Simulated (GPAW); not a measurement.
# A GW run on PbO (P4/nmm) in GPAW, with inputs changed

What do changed inputs do to GW on PbO (P4/nmm)?

Program: GPAW 26.7.0. Level of theory: PBE and many-body steps on it, plane waves. Results are calculated unless marked as measured.

The database entry behind the starting cell differs from later determinations by our own check (c about 1 % long), so it need not match the best structure at ambient conditions.

## 1. The structure

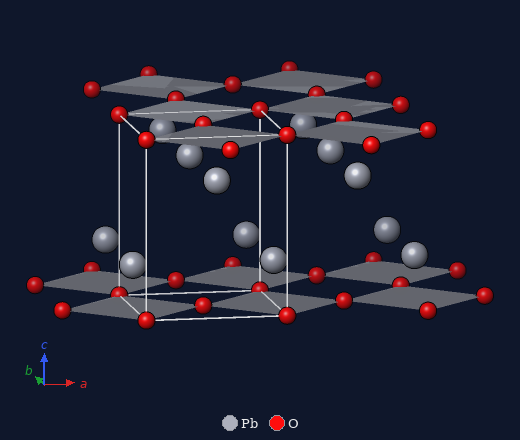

The starting structure, seen slightly off an axis (lead light grey, oxygen red). 2×2×1 cells are drawn. Some periodic images of atoms are drawn too.

As a file:

```xyz
4
Lattice="3.9600 0.0000 0.0000 0.0000 3.9600 0.0000 0.0000 0.0000 5.0700" Properties=species:S:1:pos:R:3 pbc="T T T"
Pb    0.0000    1.9800    1.2093
Pb    1.9800    0.0000    3.8607
O     0.0000    0.0000    0.0000
O     1.9800    1.9800    0.0000
```

The cell and positions come from the Crystallography Open Database and are kept as given unless a step says otherwise. Spin-orbit coupling is left out unless a step names it.

## 2. Base

This step: GPAW 26.7.0; G0W0 on PBE, plane waves, PAW.

G0W0 replaces the xc potential by the self-energy, built once from these orbitals. Only a window of levels is corrected, while the sums run over the empty bands that the input names.

run.py reads:

```python
import json
import numpy as np
from gpaw.mpi import world
from gpaw.response.g0w0 import G0W0

gw = G0W0('full.gpw',
    filename='gw',
    kpts=[0, 15],
    bands=(18, 22),
    ecut=75,
    nbands=117,
    integrate_gamma='WS',
    ppa=True)
gw.calculate()
res = {mode: {k: v for k, v in r.items() if k != 'sigma_eskwn'}
       for mode, r in gw.all_results.items()}

if world.rank == 0:
    with open('result.json', 'w') as f:
        json.dump(res, f, default=lambda x: x.tolist())
```

Run with:

```sh
mpirun -n 8 gpaw python run.py
```

Numbers of over 12 decimals in the logs are rounded to 6 here.

The log of the run:

```text
Using integrator: PointIntegrator
FrequencyGridDescriptor(from 0.000+0.000j to 0.000+27.211j eV, 2 points)
Nonperiodic BCs:  [False False False]
Using integrator: PointIntegrator
FrequencyGridDescriptor(from 0.000+0.000j to 0.000+27.211j eV, 2 points)
Nonperiodic BCs:  [False False False]
  ___  _ _ _
 |   || | | |
 | | || | | |
 |__ ||_____|
 |___|

BZ k-points: Symmetries present (total): 8

  [... matrices ...]
64 k-points: 4 x 4 x 4 Monkhorst-Pack grid + [1/8,1/8,1/8]
18 k-points in the irreducible part of the Brillouin zone
       k-points in crystal coordinates                weights
   0:     0.00000000    0.00000000    0.00000000          1/64
   1:     0.00000000    0.00000000    0.25000000          2/64
   2:     0.00000000    0.00000000    0.50000000          1/64
   3:     0.25000000    0.00000000    0.00000000          4/64
   4:     0.25000000    0.00000000    0.25000000          8/64
   5:     0.25000000    0.00000000    0.50000000          4/64
   6:     0.25000000    0.25000000    0.00000000          4/64
   7:     0.25000000    0.25000000    0.25000000          8/64
   8:     0.25000000    0.25000000    0.50000000          4/64
   9:     0.50000000    0.00000000    0.00000000          2/64
          ...
  17:     0.50000000    0.50000000    0.50000000          1/64

Distributing spins, k-points and bands (1 x 2 x 4) over 8 processes
Number of blocks: 1

Quasi particle states:
k-points (IBZ indices): [0, 15]
Band range: (18, 22)
  [... matrices ...]
Computational parameters:
Plane wave cut-off: 75 eV
Number of bands: 117
Coulomb cutoff: None
Broadening: 0.1 eV

fxc modes: GW
Kernel: RPA
Using Godby-Needs plasmon-pole approximation:
  Fitting energy: i*E0, E0 = 1.000 Hartree
Summing all q:

Calculating screened Coulomb potential
No Coulomb truncation
FrequencyGridDescriptor(from 0.000+0.000j to 0.000+27.211j eV, 2 points)
Removing empty qpoint cache files...

Calculating chi0 body with:
    Ground state adapter containing:
    Number of spins: 1
    Number of kpoints: 64
    Number of irreducible kpoints: 18
    Number of completely occupied states: 20
    Number of partially occupied states: 20
    Occupied states memory: 5.2734375 M / cpu

    Linear response parametrization:
    q_c: [0.0, 0.0, 0.0]
    Number of frequency points: 2
    Planewave cutoff: 75.0
    Number of bands: 117
    Number of planewaves: 123
    Broadening (eta): 1e-06
    comm.size: 8
    kncomm.size: 8
    blockcomm.size: 1

    Memory estimate of potentially large arrays:
        chi0_wGG: 0.461700 M / cpu
Integrating chi0 body.

Symmetries of q_c:
    Direct symmetries (Uq -> q): 8
    Indirect symmetries (TUq -> q): 8
In total 16 allowed symmetries.

  [... matrices ...]
18 groups of equivalent kpoints. 71.875% reduction.

Integral kind: response function
Integrating chi0 head and wings.

Symmetries of q_c:
    Direct symmetries (Uq -> q): 8
    Indirect symmetries (TUq -> q): 8
In total 16 allowed symmetries.

  [... matrices ...]
18 groups of equivalent kpoints. 71.875% reduction.

Integral kind: response function wings

Calculating chi0 body with:
    Ground state adapter containing:
    Number of spins: 1
    Number of kpoints: 64
    Number of irreducible kpoints: 18
    Number of completely occupied states: 20
    Number of partially occupied states: 20
    Occupied states memory: 5.2734375 M / cpu

    Linear response parametrization:
[... the further q-points ...]

Results:
f:      Occupation numbers
eps:     KS-eigenvalues [eV]
vxc:     KS vxc [eV]
exx:     Exact exchange [eV]
sigma:   Self-energies [eV]
dsigma:  Self-energy derivatives
Z:       Renormalization factors
qp:      QP-energies [eV]

k-point 0 (0): (0.000, 0.000, 0.000)                GW
band       f     eps     vxc     exx   sigma  dsigma       Z      qp
                                                                   GW
  18   1.000   4.064 -20.616 -25.575   4.989  -0.348   0.742   4.086
  19   1.000   5.735 -19.588 -21.991   2.541  -0.278   0.783   5.843
  20   0.000   8.091 -14.027 -10.056  -3.263  -0.209   0.827   8.677
  21   0.000  11.168 -12.719  -8.162  -3.875  -0.214   0.824  11.729

k-point 1 (15): (0.500, 0.500, 0.000)                GW
band       f     eps     vxc     exx   sigma  dsigma       Z      qp
                                                                   GW
  18   1.000   4.672 -21.414 -26.211   4.966  -0.343   0.745   4.798
  19   1.000   4.672 -21.414 -26.211   4.966  -0.343   0.745   4.798
  20   0.000   6.833 -11.127  -7.864  -3.039  -0.205   0.830   7.018
  21   0.000   6.833 -11.127  -7.864  -3.039  -0.205   0.830   7.019
```

It took 55 s on 8 MPI ranks of AMD EPYC 7B13 (Zen 3), shared host; peak memory 3 GiB; 7.2 min of CPU time.

Numbers from this step:

```yaml
g0w0_gap_on_the_points_computed: 1.175 eV
least_direct_g0w0_gap_on_the_computed_points: 2.220 eV
z_at_the_valence_top: 0.7826
z_at_the_conduction_bottom: 0.8297
starting_gap_on_the_mesh: 1.098 eV
k_of_the_valence_top: 0, 0, 0
k_of_the_conduction_bottom: 0.5, 0.5, 0
```

The gap on the mesh goes from 1.10 eV to 1.18 eV, a correction of +0.08 eV.

## 3. Low response cutoff

run.py: that of step 2 with these lines changed.

```diff
@@ -9,4 +9,4 @@
     bands=(18, 22),
-    ecut=75,
-    nbands=117,
+    ecut=30,
+    nbands=180,
     integrate_gamma='WS',
```

Run with:

```sh
mpirun -n 8 gpaw python run.py
```

The log of the run:

```text
Using integrator: PointIntegrator
FrequencyGridDescriptor(from 0.000+0.000j to 0.000+27.211j eV, 2 points)
Nonperiodic BCs:  [False False False]
Using integrator: PointIntegrator
FrequencyGridDescriptor(from 0.000+0.000j to 0.000+27.211j eV, 2 points)
Nonperiodic BCs:  [False False False]
  ___  _ _ _
 |   || | | |
 | | || | | |
 |__ ||_____|
 |___|

BZ k-points: Symmetries present (total): 8

  [... matrices ...]
64 k-points: 4 x 4 x 4 Monkhorst-Pack grid + [1/8,1/8,1/8]
18 k-points in the irreducible part of the Brillouin zone
       k-points in crystal coordinates                weights
   0:     0.00000000    0.00000000    0.00000000          1/64
   1:     0.00000000    0.00000000    0.25000000          2/64
   2:     0.00000000    0.00000000    0.50000000          1/64
[...]
9:     0.50000000    0.00000000    0.00000000          2/64
          ...
  17:     0.50000000    0.50000000    0.50000000          1/64

Distributing spins, k-points and bands (1 x 2 x 4) over 8 processes
Number of blocks: 1

Quasi particle states:
k-points (IBZ indices): [0, 15]
Band range: (18, 22)
  [... matrices ...]
Computational parameters:
Plane wave cut-off: 30 eV
Number of bands: 180
Coulomb cutoff: None
Broadening: 0.1 eV

fxc modes: GW
Kernel: RPA
Using Godby-Needs plasmon-pole approximation:
  Fitting energy: i*E0, E0 = 1.000 Hartree
Summing all q:

Calculating screened Coulomb potential
No Coulomb truncation
FrequencyGridDescriptor(from 0.000+0.000j to 0.000+27.211j eV, 2 points)
Removing empty qpoint cache files...

Calculating chi0 body with:
    Ground state adapter containing:
    Number of spins: 1
    Number of kpoints: 64
    Number of irreducible kpoints: 18
    Number of completely occupied states: 20
    Number of partially occupied states: 20
[...]
Number of frequency points: 2
    Planewave cutoff: 30.0
    Number of bands: 180
    Number of planewaves: 29
    Broadening (eta): 1e-06
    comm.size: 8
    kncomm.size: 8
    blockcomm.size: 1

    Memory estimate of potentially large arrays:
        chi0_wGG: 0.025665 M / cpu
Integrating chi0 body.

Symmetries of q_c:
    Direct symmetries (Uq -> q): 8
    Indirect symmetries (TUq -> q): 8
In total 16 allowed symmetries.

  [... matrices ...]
18 groups of equivalent kpoints. 71.875% reduction.

Integral kind: response function
Integrating chi0 head and wings.

Symmetries of q_c:
    Direct symmetries (Uq -> q): 8
    Indirect symmetries (TUq -> q): 8
In total 16 allowed symmetries.

  [... matrices ...]
18 groups of equivalent kpoints. 71.875% reduction.

Integral kind: response function wings

Calculating chi0 body with:
    Ground state adapter containing:
    Number of spins: 1
    Number of kpoints: 64
    Number of irreducible kpoints: 18
    Number of completely occupied states: 20
    Number of partially occupied states: 20
    Occupied states memory: 5.2734375 M / cpu

    Linear response parametrization:
[... the further q-points ...]

Results:
f:      Occupation numbers
eps:     KS-eigenvalues [eV]
vxc:     KS vxc [eV]
exx:     Exact exchange [eV]
sigma:   Self-energies [eV]
dsigma:  Self-energy derivatives
Z:       Renormalization factors
qp:      QP-energies [eV]

k-point 0 (0): (0.000, 0.000, 0.000)                GW
band       f     eps     vxc     exx   sigma  dsigma       Z      qp
                                                                   GW
  18   1.000   4.064 -20.616 -25.575   4.626  -0.309   0.764   3.809
  19   1.000   5.735 -19.588 -21.991   2.369  -0.249   0.801   5.708
  20   0.000   8.091 -14.027 -10.056  -3.327  -0.201   0.833   8.627
[...]
k-point 1 (15): (0.500, 0.500, 0.000)                GW
band       f     eps     vxc     exx   sigma  dsigma       Z      qp
                                                                   GW
[...]
20   0.000   6.833 -11.127  -7.864  -3.117  -0.201   0.833   6.954
  21   0.000   6.833 -11.127  -7.864  -3.117  -0.201   0.833   6.954
```

It took 83 s on 8 MPI ranks; peak memory 3.1 GiB; 11 min of CPU time.

Numbers from this step:

| Quantity | Value |
| --- | --- |
| G0W0 gap on the points computed | 1.246 eV |
| least direct G0W0 gap on the computed points | 2.474 eV |
| Z at the valence top | 0.8008 |
| Z at the conduction bottom | 0.8326 |
| starting gap on the mesh | 1.098 eV |
| k of the valence top | 0, 0, 0 |
| k of the conduction bottom | 0.5, 0.5, 0 |

## 4. No empty band in the sums

run.py: that of step 3 with these lines changed.

```diff
@@ -9,4 +9,4 @@
     bands=(18, 22),
-    ecut=30,
-    nbands=180,
+    ecut=100,
+    nbands=20,
     integrate_gamma='WS',
```

Run with:

```sh
mpirun -n 8 gpaw python run.py
```

The log of the run:

```text
Using integrator: PointIntegrator
FrequencyGridDescriptor(from 0.000+0.000j to 0.000+27.211j eV, 2 points)
Nonperiodic BCs:  [False False False]
Using integrator: PointIntegrator
FrequencyGridDescriptor(from 0.000+0.000j to 0.000+27.211j eV, 2 points)
Nonperiodic BCs:  [False False False]
  ___  _ _ _
 |   || | | |
 | | || | | |
 |__ ||_____|
 |___|

BZ k-points: Symmetries present (total): 8

  [... matrices ...]
64 k-points: 4 x 4 x 4 Monkhorst-Pack grid + [1/8,1/8,1/8]
18 k-points in the irreducible part of the Brillouin zone
       k-points in crystal coordinates                weights
   0:     0.00000000    0.00000000    0.00000000          1/64
   1:     0.00000000    0.00000000    0.25000000          2/64
   2:     0.00000000    0.00000000    0.50000000          1/64
[...]
9:     0.50000000    0.00000000    0.00000000          2/64
          ...
  17:     0.50000000    0.50000000    0.50000000          1/64

Distributing spins, k-points and bands (1 x 2 x 4) over 8 processes
Number of blocks: 1

Quasi particle states:
k-points (IBZ indices): [0, 15]
Band range: (18, 22)
  [... matrices ...]
Computational parameters:
Plane wave cut-off: 100 eV
Number of bands: 20
Coulomb cutoff: None
Broadening: 0.1 eV

fxc modes: GW
Kernel: RPA
Using Godby-Needs plasmon-pole approximation:
  Fitting energy: i*E0, E0 = 1.000 Hartree
Summing all q:

Calculating screened Coulomb potential
No Coulomb truncation
FrequencyGridDescriptor(from 0.000+0.000j to 0.000+27.211j eV, 2 points)
Removing empty qpoint cache files...

Calculating chi0 body with:
    Ground state adapter containing:
    Number of spins: 1
    Number of kpoints: 64
    Number of irreducible kpoints: 18
    Number of completely occupied states: 20
    Number of partially occupied states: 20
[...]
Number of frequency points: 2
    Planewave cutoff: 100.0
    Number of bands: 20
    Number of planewaves: 165
    Broadening (eta): 1e-06
    comm.size: 8
    kncomm.size: 8
    blockcomm.size: 1

    Memory estimate of potentially large arrays:
        chi0_wGG: 0.830841 M / cpu
Integrating chi0 body.

Symmetries of q_c:
    Direct symmetries (Uq -> q): 8
    Indirect symmetries (TUq -> q): 8
In total 16 allowed symmetries.

  [... matrices ...]
18 groups of equivalent kpoints. 71.875% reduction.

Integral kind: response function
Integrating chi0 head and wings.

Symmetries of q_c:
    Direct symmetries (Uq -> q): 8
    Indirect symmetries (TUq -> q): 8
In total 16 allowed symmetries.

  [... matrices ...]
18 groups of equivalent kpoints. 71.875% reduction.

Integral kind: response function wings

Calculating chi0 body with:
    Ground state adapter containing:
    Number of spins: 1
    Number of kpoints: 64
    Number of irreducible kpoints: 18
    Number of completely occupied states: 20
    Number of partially occupied states: 20
    Occupied states memory: 5.2734375 M / cpu

    Linear response parametrization:
[... the further q-points ...]

Results:
f:      Occupation numbers
eps:     KS-eigenvalues [eV]
vxc:     KS vxc [eV]
exx:     Exact exchange [eV]
sigma:   Self-energies [eV]
dsigma:  Self-energy derivatives
Z:       Renormalization factors
qp:      QP-energies [eV]

k-point 0 (0): (0.000, 0.000, 0.000)                GW
band       f     eps     vxc     exx   sigma  dsigma       Z      qp
                                                                   GW
  18   1.000   4.064 -20.616 -25.575     nan     nan     nan     nan
  19   1.000   5.735 -19.588 -21.991     nan     nan     nan     nan
  20   0.000   8.091 -14.027 -10.056     nan     nan     nan     nan
[...]
k-point 1 (15): (0.500, 0.500, 0.000)                GW
band       f     eps     vxc     exx   sigma  dsigma       Z      qp
                                                                   GW
[...]
20   0.000   6.833 -11.127  -7.864     nan     nan     nan     nan
  21   0.000   6.833 -11.127  -7.864     nan     nan     nan     nan
```

The job ended after 23 s (8 MPI ranks; peak memory 3.2 GiB; 3 min of CPU time).

The run ended normally, though the input holds a fault or crude settings.

The fault put into this input: no empty band in the sums.

## 5. Side by side

Times are wall times on 8 MPI ranks of AMD EPYC 7B13 (Zen 3), shared host, good to a factor of about two.

| run | mesh | bands | screening cutoff (eV) | DFT gap (eV) | gap on the mesh (eV) | direct (eV) | time |
| --- | --- | --- | --- | --- | --- | --- | --- |
| base | 4×4×4 | 117 | 75 | 1.098 | 1.175 | 2.220 | 55 s |
| low response cutoff | 4×4×4 | 180 | 30 | 1.098 | 1.246 | 2.474 | 83 s |

## 6. Results

| Item | Value |
| --- | --- |
| base | 1.175 eV |
| low response cutoff | 1.246 eV |
| known limits | not at the basis limit; no spin-orbit coupling; coarse k mesh |

What this shows: Low response cutoff: +0.071 eV against base (keys changed: ecut_chi and nbands; the shift is their joint effect). Bands and cutoff are finite, so the gap is not at the basis limit. The miss can reach some tenths of an eV and take either sign; the mesh is an error of its own. These stock PAW sets were not made for GW. In the G0W0 runs levels were corrected at 2 k points alone, so a gap called «on the mesh» is the least over those, and an edge elsewhere would be missed. The 4×4×4 mesh is coarse for this cell, which bears on the long-range parts of exchange and screening. Where an edge is built on 6p states of lead, bismuth or thallium, scalar-relativistic gaps usually stand too wide, by a few tenths to over one eV. The many-body steps are scalar-relativistic: spin-orbit coupling is not in them.

[Paths, hosts, dates, memory and timing lines, banners, echoed tables and standing remarks are left out of the program output.]

[Logs are printed without paths, hosts, clocks, repeated set-up lines and the standing remarks that a program may print on its own settings, such as how far it seeks lower states.]

[Runs of the session that timed out or met a known fault of the program may be left out.]

[Hosts, paths, dates, database ids (printed as entryN), source tags and the programs' standing remarks are cut or masked in the printed files.]
